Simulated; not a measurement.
What is the Fermi surface of a Ti2CCl2 monolayer (space group of the slab cell P-3m1)?

```yaml
crystal:
  lattice:
    - [3.23380, 0.00000, 0.00000]
    - [-1.61690, 2.80055, 0.00000]
    - [0.00000, 0.00000, 18.54955]
  atoms:
    - { symbol: Ti, position: [0.33333, 0.66667, 0.55865] }
    - { symbol: Ti, position: [0.66667, 0.33333, 0.44135] }
    - { symbol: C, position: [0.00000, 0.00000, 0.50000] }
    - { symbol: Cl, position: [0.33333, 0.66667, 0.35041] }
    - { symbol: Cl, position: [0.66667, 0.33333, 0.64959] }
```

These are results of DFT PBE, spin-orbit coupling, plane waves, PAW; levels and slopes on a dense k mesh at the converged density, not measurements. Non-magnetic. With an inversion centre and no moment every band is doubly degenerate; a pair is shown and named once. Mesh 48×48×1, interpolated with the band slopes. Cell and positions as given, without relaxation. The cell comes from a database of computed structures, not from a measurement.

Two doubly degenerate bands cross the Fermi level. The density of states at the Fermi level is 2.5 states/eV per primitive cell.

Band pair 41/42: two hole pockets centred at K (each 2.8 % of the zone); mean Fermi speed 6.0 × 10⁵ m/s.
Band pair 43/44: one electron pocket centred at Γ (5.5 % of the zone); mean Fermi speed 1.5 × 10⁵ m/s.

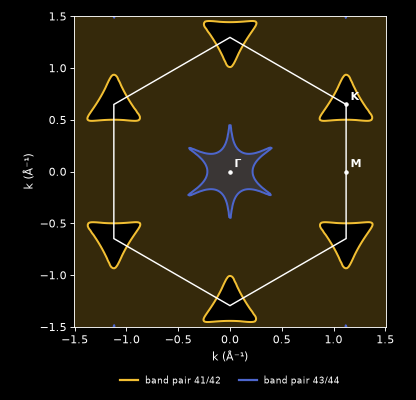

Contours mark where each band crosses the level; filled states are shaded.

No Hubbard term was used, so a compound that is really a magnetic or Mott insulator can come out metallic. Necks and pockets thinner than about two mesh steps aren't resolved, so separate pockets may in truth be joined.

Time for the whole run: 3.7 min on 2 threads of Intel(R) Xeon(R) 6975P-C (Granite Rapids) (shared host), peak memory 2 GiB.
